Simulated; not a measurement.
Run report: Pt2B, geometry relaxation

Pt2B (6 atoms in the cell), computed with DFT r2SCAN + rVV10, scalar-relativistic, plane waves, PAW, no spin polarisation.

The structure derives from a Materials Project entry. Figures and captions count atoms from 1; the log counts them from 0 in places.

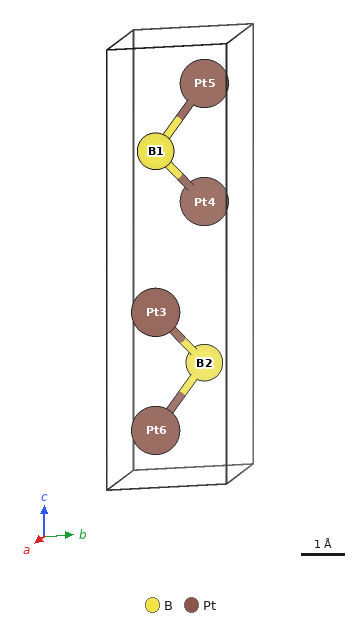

*The starting structure (ball-and-stick view of the cell of the calculation, seen slightly off an axis; atoms are numbered from 1 in the order of the input). An atom can appear more than once, as a periodic image.*

### Results in brief

- outcome: converged
- space group (tolerance 0.01 Å): P6₃/mmc (194)
- electrons treated: 78
- free energy: −50449.3934 eV
- Fermi energy: 20.035 eV
- gap on the k-point mesh: none (metallic)
- pressure: −2.78 GPa
- final volume: 76.91 Å³
- largest force (length of the vector) at the end: 0.007 eV/Å
- final cell: a = 2.933 Å, b = 2.933 Å, c = 10.321 Å, α = 90.00°, β = 90.00°, γ = 120.00°
- hardware: 4 threads of Arm Neoverse V2, 24 GiB of memory available, shared host
- wall time: 15 s (CPU time 58 s)
- peak memory: 0.69 GiB

Spin–orbit coupling is left out, which matters for Pt.

### Input file
```yaml
crystal:
  lattice:
    - [2.9241645744, 0.0, 0.0]
    - [-1.4620822872, 2.5324008063, 0.0]
    - [0.0, 0.0, 10.3866133891]
  atoms:
    - { symbol: B, position: [0.6666666667, 0.3333333333, 0.75] }
    - { symbol: B, position: [0.3333333333, 0.6666666667, 0.25] }
    - { symbol: Pt, position: [0.6666666667, 0.3333333333, 0.3840827296] }
    - { symbol: Pt, position: [0.3333333333, 0.6666666667, 0.6159172704] }
    - { symbol: Pt, position: [0.3333333333, 0.6666666667, 0.8840827296] }
    - { symbol: Pt, position: [0.6666666667, 0.3333333333, 0.1159172704] }
basis:
  ecutwfc: 500
  ecutrho_ratio: 4
kpoints:
  mp_grid: { grid: [10, 10, 4] }
hamiltonian:
  xc: r2scan
  dispersion: rvv10
scf:
  occupations: { method: gaussian, width: 0.05 }
output:
  forces: true
  stress: true
  eigenvalues: true
relax:
  f_tol: 0.02
  max_steps: 40
  cell: { stress_tol: 0.2, fix: [volume] }
```

Run as:
```bash
dft run input.yaml --threads 4 --pin off --max-ram 8192MiB --backend cpu --events-out ev --progress --plain --runs-dir out
```

### The program's output
```
Engine: dft, aarch64-unknown-linux-gnu
Pseudopotentials: kind: paw
Pseudopotential: B, paw, valence charge 3, recommended cutoff 500 eV (meta_gga), B.paw
Pseudopotential: Pt, paw, valence charge 18, recommended cutoff 500 eV (meta_gga), Pt.paw
Functional definition: r2SCAN+rVV10
  parameter k0 = 0.174
  parameter k1 = 0.065
  parameter a1 = 4.9479
  exchange = r2scan_x(k0 = k0, k1 = k1, a1 = a1)
  correlation = r2scan_c + rvv10(11.95, 0.0093)
Crystal: 6 atoms, lattice volume = 76.914 Å³
Basis set: ecut = 500 eV, 1981 PW (Γ), exchange–correlation on 96×96×320 points (64 copies of the dense FFT grid, shifted against one another)
Bands: 47, of which v1, the nominal top of the filled ones, is band 39 counted from 1 (38 counted from 0)
Symmetry: 24 space group operations
Space group: P63/mmc (ITA 194), of the structure as read, at distance tolerance 4.3e-5 Å
k-points: 42 of 400
Non-local potential: B, projectors of the file, l = 0: 2, l = 1: 2, l = 2: 1
Non-local potential: Pt, projectors of the file, l = 0: 3, l = 1: 2, l = 2: 2, l = 3: 1
PAW form: soft (Blöchl's): semilocal exchange-correlation on the pseudo side does not see the compensation charge
rVV10 density: all electrons in the spheres
PAW frozen core: B, regenerated for the run's functional (the file was generated under x = pbe(κ = 0.804, μ = 0.2195149727645171), c = pbe(β = 0.06672455060314922))
PAW frozen core: Pt, regenerated for the run's functional (the file was generated under x = pbe(κ = 0.804, μ = 0.2195149727645171), c = pbe(β = 0.06672455060314922))
PAW one-centre angular grid: B, 302 points (default); XC on 160 Gauss nodes
PAW one-centre angular grid: Pt, 590 points (default); XC on 160 Gauss nodes
Initial density: superposition of atomic densities (neutral atoms: chi_scale 0, normalization atom), corrected by the library's trained network
Initial wavefunctions: pseudopotential atomic-orbital guess
Functional: x = r2scan, c = r2scan + rvv10(b = 11.95, C = 0.0093); τ floored in thin density (d = 2e-4 eV/Å³)
SCF iter   1: F=—  HF=-50449.340720 eV  |F-HF|=—  |Δ(HF+E_count)|=         —  Δρ=1.68e-2  dr2=2.57e-1  dr2_τ=1.85e-1  ethr=1.77e-3  ⟨swp⟩=6.0  Hψ=7233  notcnv=0
preconditioner: auto → Kerker (q_TF=auto, 2.735 Å⁻¹)  [metal: Δε(μ)=0.042 eV  Ē_g=8.858 eV  σ=0.050 eV  W_gap=0.40  n_scr=26 (ndim 8)  ℏωp=28.7 eV  f_vac=0.000  D(μ)=3.11/eV (n_scr^D=26)]
SCF iter   2: F=—  HF=-50449.384700 eV  |F-HF|=—  |Δ(HF+E_count)|=   4.40e-2  Δρ=6.15e-3  dr2=2.19e-2  dr2_τ=6.62e-3  ethr=3.29e-4  ⟨swp⟩=2.6  Hψ=3403  notcnv=0  defer=74
preconditioner: auto → Resta (q_TF=auto, 2.735 Å⁻¹)  ε∞=11.6  [insulator: Δε(μ)=0.053 eV  Ē_g=8.836 eV  σ=0.050 eV  W_gap=0.55  n_scr=26 (ndim 8)  ℏωp=28.7 eV  f_vac=0.000  D(μ)=4.54/eV (n_scr^D=52)  ε∞_Penn≈11.6]
SCF iter   3: F=—  HF=-50449.389307 eV  |F-HF|=—  |Δ(HF+E_count)|=   4.61e-3  Δρ=2.37e-3  dr2=1.51e-3  dr2_τ=1.03e-4  ethr=2.81e-5  ⟨swp⟩=2.1  Hψ=2814  notcnv=0  defer=74
SCF iter   4: F=—  HF=-50449.390478 eV  |F-HF|=—  |Δ(HF+E_count)|=   1.17e-3  Δρ=4.02e-4  dr2=7.15e-5  dr2_τ=1.10e-5  ethr=1.93e-6  ⟨swp⟩=2.1  Hψ=2892  notcnv=0  defer=74
SCF iter   5: F=—  HF=-50449.390557 eV  |F-HF|=—  |Δ(HF+E_count)|=   7.95e-5  Δρ=1.21e-4  dr2=9.77e-6  dr2_τ=1.13e-6  ethr=9.16e-8  ⟨swp⟩=2.8  Hψ=3629  notcnv=0  defer=74
SCF iter   6: F=—  HF=-50449.390565 eV  |F-HF|=—  |Δ(HF+E_count)|=   8.35e-6  Δρ=2.84e-5  dr2=6.66e-7  dr2_τ=1.64e-7  ethr=1.25e-8  ⟨swp⟩=2.0  Hψ=2873  notcnv=0  defer=74
SCF iter   7: F=-50449.390566 eV  HF=-50449.390566 eV  |F-HF|=8.60e-8  |Δ(HF+E_count)|=   5.40e-7  Δρ=9.18e-6  dr2=6.68e-8  dr2_τ=1.98e-9  ethr=1.28e-10  ⟨swp⟩=9.5  Hψ=7901  notcnv=0
SCF 1 converged in 7 iterations: F = -50449.390566 eV  dr2 = 6.68e-8
  greatest PAW one-centre occupation: 1.000 electrons in one spin orbital (limit 2), on the Pt atom at site 5 (counted from 0), in its partial waves of l = 0
relax step   1: F+E_penalty+E_count = -50449.39056605 eV  Δ(F+E_penalty+E_count) = +0.000e0 eV  max|allowed force component| = 9.308e-2 eV/Å  Δτ_max = 0.0000 Å  P = -3.296 GPa  Ω = 76.914 Å³  fix = [volume]  reactions: volume -3.296 GPa  (7 SCF iters, dr2 threshold 1.00e-7 eV, accepted)
Basis set: ecut = 500 eV, 1969 PW (Γ), exchange–correlation on 96×96×320 points (64 copies of the dense FFT grid, shifted against one another)
rVV10 density: all electrons in the spheres
Initial density: handed on by an earlier stage of this run
Initial wavefunctions: those handed on with the density
iter 1 solved again at ethr=2.01e-6 eV; its pass at ethr=3.10e-3 eV (dr2=1.57e-3 eV) is discarded
SCF iter   1: F=—  HF=-50449.384899 eV  |F-HF|=—  |Δ(HF+E_count)|=         —  Δρ=1.00e-3  dr2=1.43e-3  dr2_τ=1.33e-2  ethr=2.01e-6  ⟨swp⟩=2.2  Hψ=9798  notcnv=0
preconditioner: auto → Kerker (q_TF=auto, 2.735 Å⁻¹)  [metal: Δε(μ)=0.011 eV  Ē_g=8.836 eV  σ=0.050 eV  W_gap=0.12  n_scr=26 (ndim 8)  ℏωp=28.7 eV  f_vac=0.000  D(μ)=5.57/eV (n_scr^D=64)]
SCF iter   2: F=—  HF=-50449.393385 eV  |F-HF|=—  |Δ(HF+E_count)|=   8.49e-3  Δρ=7.01e-4  dr2=5.17e-4  dr2_τ=1.49e-5  ethr=1.83e-6  ⟨swp⟩=2.0  Hψ=3448  notcnv=0
SCF iter   3: F=—  HF=-50449.393407 eV  |F-HF|=—  |Δ(HF+E_count)|=   2.27e-5  Δρ=1.64e-4  dr2=4.26e-5  dr2_τ=4.91e-6  ethr=6.63e-7  ⟨swp⟩=2.0  Hψ=2707  notcnv=0
SCF iter   4: F=—  HF=-50449.393405 eV  |F-HF|=—  |Δ(HF+E_count)|=   2.28e-6  Δρ=8.93e-5  dr2=8.92e-6  dr2_τ=5.96e-7  ethr=5.46e-8  ⟨swp⟩=2.1  Hψ=2703  notcnv=0
SCF iter   5: F=—  HF=-50449.393406 eV  |F-HF|=—  |Δ(HF+E_count)|=   1.00e-6  Δρ=5.21e-5  dr2=2.20e-6  dr2_τ=1.17e-7  ethr=1.14e-8  ⟨swp⟩=2.2  Hψ=2894  notcnv=0
SCF iter   6: F=-50449.393406 eV  HF=-50449.393406 eV  |F-HF|=3.97e-8  |Δ(HF+E_count)|=   2.00e-7  Δρ=1.74e-5  dr2=2.26e-7  dr2_τ=7.56e-9  ethr=7.69e-10  ⟨swp⟩=5.0  Hψ=7504  notcnv=0
SCF 2 converged in 6 iterations: F = -50449.393406 eV  dr2 = 2.26e-7
relax step   2: F+E_penalty+E_count = -50449.39340615 eV  Δ(F+E_penalty+E_count) = -2.840e-3 eV  max|allowed force component| = 6.831e-3 eV/Å  Δτ_max = 0.0018 Å  P = -2.778 GPa  Ω = 76.914 Å³  fix = [volume]  reactions: volume -2.778 GPa  (6 SCF iters, dr2 threshold 6.00e-7 eV, accepted)
rVV10 density: all electrons in the spheres
Initial wavefunctions: pseudopotential atomic-orbital guess (no wavefunctions were taken with the density)
iter 1 solved again at ethr=4.69e-8 eV; its pass at ethr=3.10e-3 eV (dr2=3.66e-5 eV) is discarded
SCF iter   1: F=—  HF=-50449.393410 eV  |F-HF|=—  |Δ(HF+E_count)|=         —  Δρ=3.55e-5  dr2=2.76e-7  dr2_τ=3.91e-7  ethr=4.69e-8  ⟨swp⟩=3.7  Hψ=12426  notcnv=0
preconditioner: auto → Kerker (q_TF=auto, 2.735 Å⁻¹)  [metal: Δε(μ)=0.010 eV  Ē_g=8.815 eV  σ=0.050 eV  W_gap=0.11  n_scr=26 (ndim 8)  ℏωp=28.7 eV  f_vac=0.000  D(μ)=5.47/eV (n_scr^D=64)]
SCF iter   2: F=—  HF=-50449.393414 eV  |F-HF|=—  |Δ(HF+E_count)|=   4.48e-6  Δρ=1.97e-5  dr2=1.33e-7  dr2_τ=6.72e-8  ethr=3.53e-10  ⟨swp⟩=2.1  Hψ=2961  notcnv=0
SCF iter   3: F=—  HF=-50449.393415 eV  |F-HF|=—  |Δ(HF+E_count)|=   4.78e-7  Δρ=3.66e-6  dr2=9.27e-9  dr2_τ=1.86e-9  ethr=1.71e-10  ⟨swp⟩=2.0  Hψ=2932  notcnv=0
SCF iter   4: F=-50449.393415 eV  HF=-50449.393415 eV  |F-HF|=7.64e-10  |Δ(HF+E_count)|=   1.93e-8  Δρ=1.11e-6  dr2=8.30e-10  dr2_τ=1.16e-10  ethr=1.23e-12  ⟨swp⟩=3.0  Hψ=8275  notcnv=0
SCF 3 converged in 4 iterations: F = -50449.393415 eV  dr2 = 8.30e-10
relax step   3: F+E_penalty+E_count = -50449.39341475 eV  Δ(F+E_penalty+E_count) = -8.601e-6 eV  max|allowed force component| = 6.899e-3 eV/Å  Δτ_max = 0.0000 Å  P = -2.778 GPa  Ω = 76.914 Å³  fix = [volume]  reactions: volume -2.778 GPa  stress off target by 4.43e-2 GPa on what of the cell is left free  SCF on the basis re-selected at this cell (its energy is not comparable with the rows above)  (4 SCF iters)
```

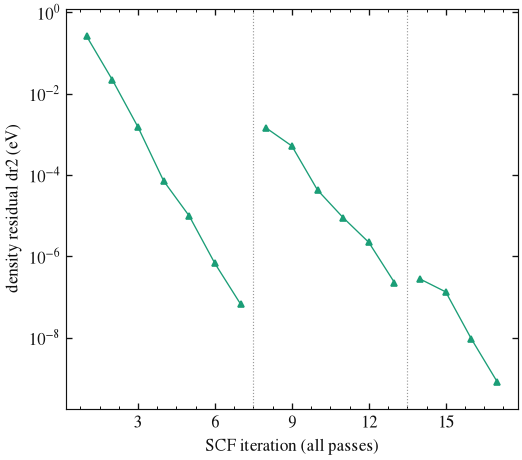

*Convergence of the self-consistent field: density residual dr2 against the SCF iteration. The dotted lines part the SCF passes of the relaxation: geometry steps, rejected trials and re-solves on a re-selected basis.*

The passes take 7, 6 and 4 iterations.

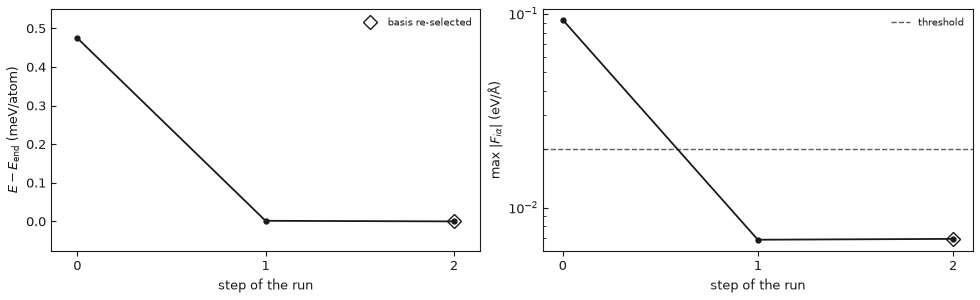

*Progress of the relaxation, step by step (the first geometry is step 0 here and step 1 in the log).*

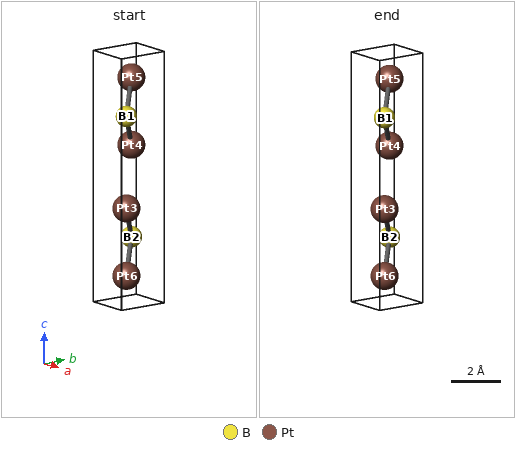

*Before (left) and after (right) the relaxation, at one scale (ball-and-stick view of the cell of the calculation, seen slightly off an axis).*

The energy falls by 0.5 meV per atom in 1 geometry step. The largest force component goes from 0.093 to 0.0069 eV/Å. The pressure goes from −3.30 to −2.78 GPa. The atoms keep their places relative to the cell (all moves are under 0.005 Å). The drawn cell changes at constant volume: a = b 2.924 → 2.933 Å (+0.3 %), c 10.387 → 10.321 Å (−0.6 %). The space group stays P6_3/mmc (No. 194). A last SCF at the same geometry on a re-selected plane-wave basis shifts the energy by next to nothing (0.0 meV per atom). (Atoms are counted from 1 in the order of the input.)

```
basis re-selected at this cell: Δ(F+E_penalty+E_count) = -8.601e-6 eV, ΔP = +0.000 GPa vs the last step (what re-selecting the basis moved, of the pressure what is left beyond the Pulay correction that the steps carried, after the strain that the cell walked since its last selection, with what the two solves' SCF thresholds leave and, on support functions, any second-order correction that the steps lacked; it is no measure of the basis error at this ecutwfc). This SCF's stress stands 4.43e-2 GPa from its target on what of the cell is left free (relax.cell.stress_tol is 2.00e-1 GPa) and its largest allowed force component is 6.90e-3 eV/Å (relax.f_tol is 2.00e-2 eV/Å): within both
SCF converged after 4 iterations
Free energy (F): -50449.393415 eV
Harris-Foulkes:  -50449.393415 eV  (|F-HF|=7.64e-10)
Internal energy: -50449.386581 eV  (E = F + TS)
E sigma→0 (E₀):  -50449.389998 eV
Entropy (-TS):   -0.006834 eV (-1.139 meV/atom)
Fermi energy:    20.034773 eV
--- Per-component energies (eV) ---
  E_band       = -751.614731
  E_kinetic    = 2646.105008
  E_local      = -6780.123719  (includes V_loc(G=0)·N_el)
  E_nonlocal   = 828.606776
  E_hartree    = 2546.501546
  E_xc         = -1051.877042
  E_vxc        = -1433.786890  (∫ρ·V_xc dr)
  E_paw        = -38079.303844  (= ΣΔE_a)
  E_vpaw       = -1196.300434  (= ΣTr[D̂ρ^β])
  E_aug_tail   = 0.000830  (compensation charges beyond the density's cutoff)
  E_vtau       = 90.881094  (kinetic-family band-sum trace: ∫τ·v_τ [+ j·A + Jᵃ·Aᵃ] dr)
  E_ewald      = -10558.333272
  E_core_change = -0.962862  (= ΣΔE_core)
  E_smearing   = -0.006834  (= −TS)
  E_closure    = 0.000000  (closes the sum)
  Σ components = -50449.393415   (vs F -50449.393415, Δ=0.00e0)
--- Forces (eV/Å), atoms counted from 1 ---
  atom   1  B     -0.00000000     0.00000000     0.00000000
  atom   2  B      0.00000000    -0.00000000     0.00000000
  atom   3  Pt    -0.00000000     0.00000000    -0.00689872
  atom   4  Pt     0.00000000    -0.00000000     0.00689872
  atom   5  Pt     0.00000000    -0.00000000    -0.00689872
  atom   6  Pt     0.00000000     0.00000000     0.00689872
  max |Σ_I F_I| component: 9.83e-18 eV/Å
--- Stress (GPa, compression-positive) ---
       -2.755484       0.000000      -0.000000
        0.000000      -2.755484       0.000000
       -0.000000       0.000000      -2.821889
  P = ⅓ Tr σ = -2.7776 GPa (-27.776 kbar)
--- Band table (eV; the first three rows and the last of 42) ---
  k-point 0: bands = ["-80.6695", "-80.6624", "-80.6614", "-80.6543", "-34.5187", "-34.3863", "-34.3654", "-34.2307", "-34.1952", "-34.1952", "-34.1811", "-34.1811", "-34.1749", "-34.1749", "-34.1607", "-34.1607", "7.4693", "8.2041", "10.8155", "11.9084", "13.8461", "14.5042", "15.1802", "15.1802", "15.5801", "15.5801", "16.1583", "16.1583", "16.3045", "16.3853", "16.3853", "16.4275", "16.4335", "16.4335", "17.4878", "17.4878", "17.8575", "17.8575", "18.7923", "18.7923", "20.3291", "22.5512", "26.4090", "26.4090", "26.8228", "26.8228", "27.7782"]
  k-point 1: bands = ["-80.6689", "-80.6649", "-80.6590", "-80.6549", "-34.5080", "-34.4317", "-34.3198", "-34.2418", "-34.1939", "-34.1939", "-34.1852", "-34.1852", "-34.1708", "-34.1708", "-34.1620", "-34.1620", "7.5537", "8.0629", "11.0126", "11.7753", "13.9296", "14.3996", "15.2221", "15.2221", "15.4936", "15.4936", "16.1853", "16.1853", "16.2831", "16.3481", "16.3481", "16.3868", "16.5746", "16.5746", "17.2330", "17.2330", "18.1141", "18.1141", "18.7015", "18.7015", "20.6661", "22.2128", "26.4687", "26.4687", "26.7612", "26.7612", "28.0793"]
  k-point 2: bands = ["-80.6673", "-80.6673", "-80.6565", "-80.6565", "-34.4774", "-34.4774", "-34.2732", "-34.2732", "-34.1904", "-34.1904", "-34.1904", "-34.1904", "-34.1656", "-34.1656", "-34.1656", "-34.1656", "7.7822", "7.7822", "11.4237", "11.4237", "14.1523", "14.1523", "15.3390", "15.3390", "15.3390", "15.3390", "16.2628", "16.2628", "16.2628", "16.2628", "16.3078", "16.3078", "16.8794", "16.8794", "16.8794", "16.8794", "18.4536", "18.4536", "18.4536", "18.4536", "21.4391", "21.4391", "26.6141", "26.6141", "26.6141", "26.6141", "28.7394"]
  k-point 41: bands = ["-80.6531", "-80.6531", "-80.6460", "-80.6460", "-34.4328", "-34.4328", "-34.3687", "-34.3687", "-34.3396", "-34.3396", "-34.3149", "-34.3149", "-34.2898", "-34.2898", "-34.2521", "-34.2521", "11.0529", "11.0529", "12.9564", "12.9564", "13.5003", "13.5003", "14.3357", "14.3357", "15.2540", "15.2540", "15.4772", "15.4772", "16.4656", "16.4656", "16.8275", "16.8275", "17.2913", "17.2913", "19.0361", "19.0361", "19.7643", "19.7643", "21.6177", "21.6177", "22.9643", "22.9643", "23.6360", "23.6360", "25.6799", "25.6799", "27.9024"]
--- Relaxed structure (2 steps of the walk, 2 accepted, 1 SCFs on fresh bases) ---
  F+E_penalty+E_count = -50449.39341475 eV   max|allowed force component| = 6.899e-3 eV/Å   (the final SCF, on the basis selected at the relaxed cell)
  cell:  # Å, volume = 76.9145 Å³
    - [2.9334961901598646, 0.0, 0.0]
    - [-1.4667480950799323, 2.540482222583309, 0.0]
    - [0.0, 0.0, 10.32063769414259]
  atoms:
    - { symbol: B, position: [0.6666666666666666, 0.3333333333333333, 0.75] }
    - { symbol: B, position: [0.3333333333333333, 0.6666666666666666, 0.24999999999999997] }
    - { symbol: Pt, position: [0.6666666666666666, 0.3333333333333333, 0.3839086010858376] }
    - { symbol: Pt, position: [0.3333333333333333, 0.6666666666666666, 0.6160913989141624] }
    - { symbol: Pt, position: [0.3333333333333333, 0.6666666666666666, 0.8839086010858376] }
    - { symbol: Pt, position: [0.6666666666666666, 0.3333333333333333, 0.11609139891416245] }
```

### Trajectory as extended XYZ (Å, eV, eV/Å), 3 frames, from step=1 to step=3
```
6
Lattice="2.9242 0.0000 0.0000 -1.4621 2.5324 0.0000 0.0000 0.0000 10.3866" Properties=species:S:1:pos:R:3:forces:R:3 step=1 energy=-50449.39057 pressure_GPa=-3.30
B     1.4621    0.8441    7.7900    0.0000   0.0000   0.0000
B     0.0000    1.6883    2.5967    0.0000   0.0000   0.0000
Pt    1.4621    0.8441    3.9893    0.0000   0.0000  -0.0931
Pt    0.0000    1.6883    6.3973    0.0000   0.0000   0.0931
Pt    0.0000    1.6883    9.1826    0.0000   0.0000  -0.0931
Pt    1.4621    0.8441    1.2040    0.0000   0.0000   0.0931
6
Lattice="2.9335 0.0000 0.0000 -1.4667 2.5405 0.0000 0.0000 0.0000 10.3206" Properties=species:S:1:pos:R:3:forces:R:3 step=2 energy=-50449.39341 pressure_GPa=-2.78
B     1.4667    0.8468    7.7405    0.0000   0.0000   0.0000
B     0.0000    1.6937    2.5802    0.0000   0.0000   0.0000
Pt    1.4667    0.8468    3.9622    0.0000   0.0000  -0.0068
Pt    0.0000    1.6937    6.3585    0.0000   0.0000   0.0068
Pt    0.0000    1.6937    9.1225    0.0000   0.0000  -0.0068
Pt    1.4667    0.8468    1.1981    0.0000   0.0000   0.0068
6
Lattice="2.9335 0.0000 0.0000 -1.4667 2.5405 0.0000 0.0000 0.0000 10.3206" Properties=species:S:1:pos:R:3:forces:R:3 step=3 energy=-50449.39341 pressure_GPa=-2.78
B     1.4667    0.8468    7.7405    0.0000   0.0000   0.0000
B     0.0000    1.6937    2.5802    0.0000   0.0000   0.0000
Pt    1.4667    0.8468    3.9622    0.0000   0.0000  -0.0069
Pt    0.0000    1.6937    6.3585    0.0000   0.0000   0.0069
Pt    0.0000    1.6937    9.1225    0.0000   0.0000  -0.0069
Pt    1.4667    0.8468    1.1981    0.0000   0.0000   0.0069
```
